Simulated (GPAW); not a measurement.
Consider K2S (Cmcm).

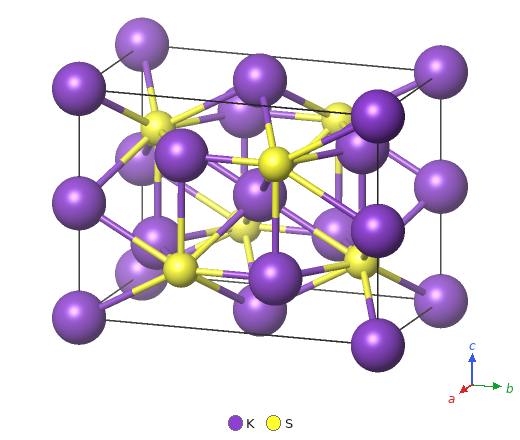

The structure (potassium purple, sulfur yellow). Some periodic images of atoms are drawn too.

```cif
data_structure
_symmetry_space_group_name_H-M 'P 1'
_symmetry_Int_Tables_number 1
_cell_length_a 5.0717
_cell_length_b 5.0717
_cell_length_c 6.5294
_cell_angle_alpha 90.000
_cell_angle_beta 90.000
_cell_angle_gamma 119.710
_cell_volume 145.87
loop_
_atom_site_label
_atom_site_type_symbol
_atom_site_fract_x
_atom_site_fract_y
_atom_site_fract_z
_atom_site_occupancy
K1 K 0.00000 0.00000 0.50000 1
K2 K 0.00000 0.00000 0.00000 1
K3 K 0.65700 0.34300 0.75000 1
K4 K 0.34300 0.65700 0.25000 1
S5 S 0.34100 0.65900 0.75000 1
S6 S 0.65900 0.34100 0.25000 1
```

Absorber: atom 5, with 1 K at 2.77 Å, 2 K at 3.02 Å, 6 K at 3.26 to 3.33 Å and 2 K at 3.41 Å (11-fold, site symmetry m2m). Method: GPAW, RPBE, full core hole (charged cell), 18-atom cell with 8.3 Å between holes, 3×3×3 k points, dipole transitions, Gaussian full width 0.9 eV up to 4 eV, rising linearly to 3.5 eV at 25 eV.

Q: What does the S K edge look like?

Main maxima up to 24 eV above the zero (height): 3.6 eV (1.98), 6.3 eV (1.42) and 19.2 eV (1.25). A K edge sees empty p states on the absorber. The total-energy difference plus the lowest empty eigenvalue puts the zero at 2484.01 eV. One term is added: -16.94 eV, since the hole is spin-paired here and a spin-polarised one costs that much less in the free atom (computed apart). The photon energy is then 2467.07 eV. The functional and the charged cell's background leave an error of a few eV in such absolute values.

The S K spectrum (energy from the lowest empty level; intensity scaled to a mean of 1 over the first 20 eV; polarised curves are means over the symmetry-equivalent atoms):

```tsv
E (eV)	isotropic	ε ∥ x	ε ∥ y	ε ∥ z
-2.0	0.00	0.00	0.00	0.00
-0.5	0.00	0.00	0.00	0.00
1.0	0.44	0.55	0.62	0.14
2.5	1.49	1.39	1.18	1.91
4.0	1.85	1.98	1.50	2.07
5.5	1.18	1.39	0.93	1.22
7.0	1.09	1.10	1.71	0.46
8.5	0.52	0.43	0.68	0.44
10.0	0.48	0.42	0.52	0.48
11.5	0.65	0.64	0.71	0.60
13.0	0.87	0.86	0.95	0.80
14.5	1.00	0.93	0.95	1.10
16.0	1.08	1.00	0.95	1.28
17.5	1.12	1.25	0.93	1.18
19.0	1.25	1.37	1.12	1.26
20.5	1.13	1.10	1.06	1.23
22.0	0.94	0.92	0.97	0.93
23.5	0.87	0.85	0.95	0.79
25.0	0.83	0.84	0.93	0.73
26.5	0.85	0.88	0.99	0.68
28.0	0.87	0.87	1.03	0.70
```

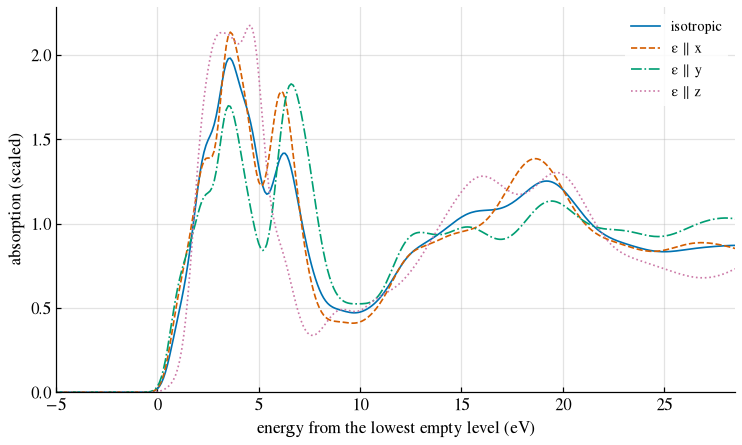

The S K edge.

The mesh is coarse (0.30 Å⁻¹ between points), so small maxima may be mesh ripples. Lifetime broadening is put in by hand, and intensities beyond about 20 eV depend on it and on the partial waves. The structure is a published determination, not relaxed.

Wall times of the underlying runs (GPAW, RPBE, K2S, cutoff 430 eV), all on 4 MPI ranks of Arm Neoverse V2, shared host:

| run | atoms | k-mesh | spectrum's k-mesh | empty bands | core hole | wall time |
| --- | --- | --- | --- | --- | --- | --- |
| SCF | 6 | 6×6×4 | – | – | – | 18 s |
| core-level spectrum | 18 | 3×3×3 | 3×3×3 | 262 | FCH | 10 min |

[Banner, clock and machine lines of the logs are left out without a mark of their own.]

[Logs are printed without paths, hosts, clocks, repeated set-up lines and the standing remarks that a program may print on its own settings, such as how far it seeks lower states.]

[Hosts, paths, dates, database ids (printed as entryN), source tags and the programs' standing remarks are cut or masked in the printed files.]

[Lists of maxima count a maximum above −3 eV only where it reaches 4 % of the highest in the window and stands out from its surroundings by 2 % of it (1.5 % where it reaches 55 %); shoulders and weaker maxima are passed over, and of the rest the first, up to two pre-edge ones and the few strongest are named.]
